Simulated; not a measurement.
**LiBe: single-point calculation**

- system: LiBe (P4/mmm, 2 atoms in the cell)
- method: DFT LDA, scalar-relativistic, plane waves, PAW, no spin polarisation

The structure derives from a Materials Project entry. It belongs to a series of runs on one base structure; here: strain +0.000 along x and y, -0.025 along z, atoms carried along. Figures and captions count atoms from 1; the log counts them from 0 in places.

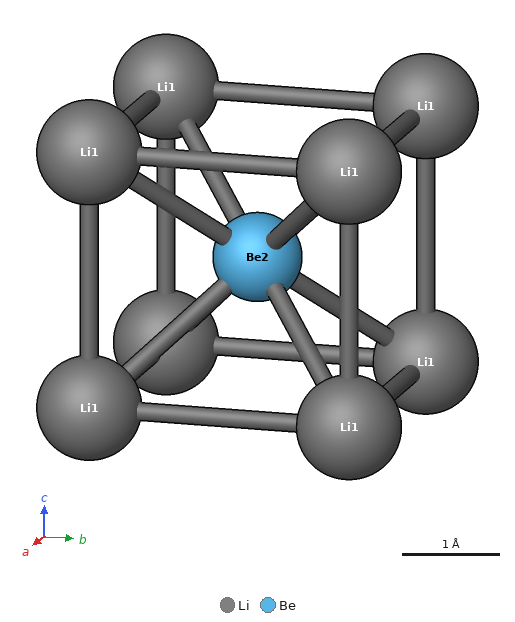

The input geometry (ball-and-stick view of the cell of the calculation, seen slightly off an axis; atoms are numbered from 1 in the order of the input). Near neighbours in the crystal (not all of them lie inside the picture): Li has 8 Be at 2.41 Å and 6 Li at 2.74 to 2.81 Å; Be has 8 Li at 2.41 Å.

Input:
```yaml
crystal:
  lattice:
    - [2.811153, 0.0, 0.0]
    - [0.0, 2.811153, 0.0]
    - [0.0, 0.0, 2.740874175]
  atoms:
    - { symbol: Li, position: [0.0, 0.0, 0.0] }
    - { symbol: Be, position: [0.5, 0.5, 0.5] }
basis:
  ecutwfc: 420
kpoints:
  mp_grid: { grid: [16, 16, 16] }
hamiltonian:
  xc: lda
scf:
  occupations: { method: gaussian, width: 0.15 }
output:
  forces: true
  stress: true
  eigenvalues: true
```

Machine: 1 thread of an x86-64 CPU, shared host.

Launched with:
```bash
dft run input.yaml --threads 1 --pin off --max-ram 1228MiB --backend cpu --events-out ev --progress --plain --runs-dir out
```

The program's output:
```
Engine: dft, x86_64-unknown-linux-gnu
Pseudopotentials: kind: paw
Pseudopotential: Li, paw, valence charge 3, recommended cutoff 420 eV (normal), Li.paw
Pseudopotential: Be, paw, valence charge 2, recommended cutoff 420 eV (normal), Be.paw
Functional definition: SPW92
  exchange = slater_x
  correlation = pw_c
Crystal: 2 atoms, lattice volume = 21.660 Å³
Basis set: ecut = 420 eV, 437 PW (Γ)
Bands: 7, of which v1, the nominal top of the filled ones, is band 3 counted from 1 (2 counted from 0)
Symmetry: 16 space group operations
Space group: P4/mmm (ITA 123), of the structure as read, at distance tolerance 2.8e-5 Å
k-points: 405 of 4096
Non-local potential: Li, projectors of the file, l = 0: 3, l = 1: 2, l = 2: 1
Non-local potential: Be, projectors of the file, l = 0: 2, l = 1: 2, l = 2: 1
PAW form: soft (Blöchl's): semilocal exchange-correlation on the pseudo side does not see the compensation charge
PAW frozen core: Be, regenerated for the run's functional, and the local potential with it (the file was generated under x = pbe(κ = 0.804, μ = 0.2195149727645171), c = pbe(β = 0.06672455060314922))
PAW one-centre angular grid: Li, 110 points (default); XC on 64 Gauss nodes
PAW one-centre angular grid: Be, 110 points (default); XC on 64 Gauss nodes
Initial density: superposition of atomic densities (neutral atoms: chi_scale 0, normalization atom), corrected by the library's trained network
Initial wavefunctions: pseudopotential atomic-orbital guess
Functional: x = slater, c = lda
SCF iter   1: F=—  HF=-289.174289 eV  |F-HF|=—  |Δ(HF+E_count)|=         —  Δρ=4.56e-3  dr2=1.22e-3  ethr=1.77e-3  ⟨swp⟩=5.0  Hψ=22529  notcnv=0
preconditioner: auto → none  [metal: Δε(μ)=0.009 eV  Ē_g=10.551 eV  σ=0.150 eV  W_gap=0.03  n_scr=0 (ndim 8)  ℏωp=13.8 eV  f_vac=0.000  D(μ)=0.42/eV (n_scr^D=0)]
SCF iter   2: F=—  HF=-289.170540 eV  |F-HF|=—  |Δ(HF+E_count)|=   3.75e-3  Δρ=1.89e-3  dr2=2.45e-4  ethr=2.43e-5  ⟨swp⟩=2.3  Hψ=6672  notcnv=0
SCF iter   3: F=—  HF=-289.169910 eV  |F-HF|=—  |Δ(HF+E_count)|=   6.29e-4  Δρ=1.31e-4  dr2=3.14e-6  ethr=4.89e-6  ⟨swp⟩=2.5  Hψ=3577  notcnv=0  defer=2
SCF iter   4: F=—  HF=-289.169911 eV  |F-HF|=—  |Δ(HF+E_count)|=   2.17e-8  Δρ=1.30e-5  dr2=2.49e-8  ethr=6.28e-8  ⟨swp⟩=1.1  Hψ=2764  notcnv=0
iter 5 did not close the SCF: its close was put off for the readings that it lacked (scf_convergence_deferred on its scf_iter line)
SCF iter   5: F=-289.169911 eV  HF=-289.169911 eV  |F-HF|=1.88e-11  |Δ(HF+E_count)|=   6.86e-9  Δρ=6.04e-7  dr2=3.77e-11  ethr=4.97e-10  ⟨swp⟩=1.5  Hψ=3064  notcnv=0
SCF iter   6: F=-289.169911 eV  HF=-289.169911 eV  |F-HF|=3.41e-13  |Δ(HF+E_count)|=  4.83e-11  Δρ=8.85e-8  dr2=7.33e-13  ethr=1.00e-12  ⟨swp⟩=1.6  Hψ=8598  notcnv=0
SCF 1 converged in 6 iterations: F = -289.169911 eV  dr2 = 7.33e-13
  greatest PAW one-centre occupation: 1.000 electrons in one spin orbital (limit 2), on the Li atom at site 0 (counted from 0), in its partial waves of l = 0
```

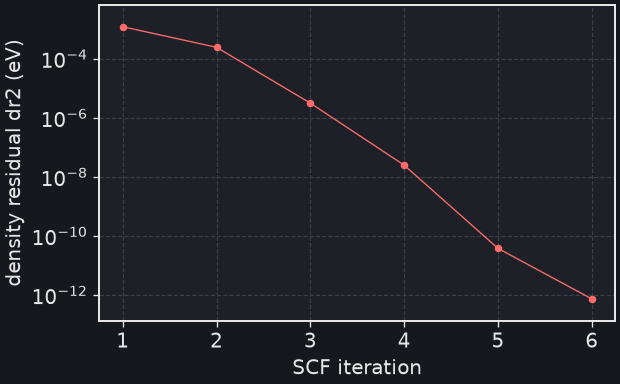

Convergence of the self-consistent field: density residual dr2 against the SCF iteration. The residual falls at every step.

```
SCF converged after 6 iterations
Free energy (F): -289.169911 eV
Harris-Foulkes:  -289.169911 eV  (|F-HF|=3.41e-13)
Internal energy: -289.165177 eV  (E = F + TS)
E sigma→0 (E₀):  -289.167544 eV
Entropy (-TS):   -0.004733 eV (-2.367 meV/atom)
Fermi energy:    3.634230 eV
--- Per-component energies (eV) ---
  E_band       = -76.778882
  E_kinetic    = 40.739034
  E_local      = -115.037014  (includes V_loc(G=0)·N_el)
  E_nonlocal   = -27.873938
  E_hartree    = 35.844625
  E_xc         = -29.140207
  E_vxc        = -33.326285  (∫ρ·V_xc dr)
  E_paw        = -73.606706  (= ΣΔE_a)
  E_vpaw       = -12.969936  (= ΣTr[D̂ρ^β])
  E_aug_tail   = 0.000001  (compensation charges beyond the density's cutoff)
  E_ewald      = -120.121260
  E_core_change = 0.030287  (= ΣΔE_core)
  E_smearing   = -0.004733  (= −TS)
  E_closure    = 0.000000  (closes the sum)
  Σ components = -289.169911   (vs F -289.169911, Δ=0.00e0)
--- Forces (eV/Å), atoms counted from 1 ---
  atom   1  Li    -0.00000000     0.00000000     0.00000000
  atom   2  Be     0.00000000     0.00000000     0.00000000
  max |Σ_I F_I| component: 3.51e-31 eV/Å
--- Stress (GPa, compression-positive) ---
       -2.111529       0.000000       0.000000
        0.000000      -2.111529       0.000000
        0.000000       0.000000      -0.834309
  P = ⅓ Tr σ = -1.6858 GPa (-16.858 kbar)
--- Band table (eV; the first three rows and the last of 405) ---
  k-point 0: bands = ["-40.0680", "-2.7985", "9.5679", "9.5679", "10.3445", "14.3525", "14.8486"]
  k-point 1: bands = ["-40.0669", "-2.7473", "9.6356", "9.6356", "9.6576", "14.4299", "15.6209"]
  k-point 2: bands = ["-40.0639", "-2.5937", "8.2846", "9.8373", "9.8373", "14.6620", "17.1940"]
  k-point 404: bands = ["-40.0009", "5.9419", "6.1367", "6.1367", "8.5985", "8.6847", "8.6847"]
```

Results in brief:

```tsv
quantity	value
outcome	converged
space group (tolerance 0.01 Å)	P4/mmm (123)
electrons treated	5
free energy	−289.1699 eV
Fermi energy	3.634 eV
gap on the k-point mesh	none (metallic)
pressure	−1.69 GPa
largest force (length of the vector)	under 0.001 eV/Å
wall time	6.8 s
peak memory	0.4 GiB
```
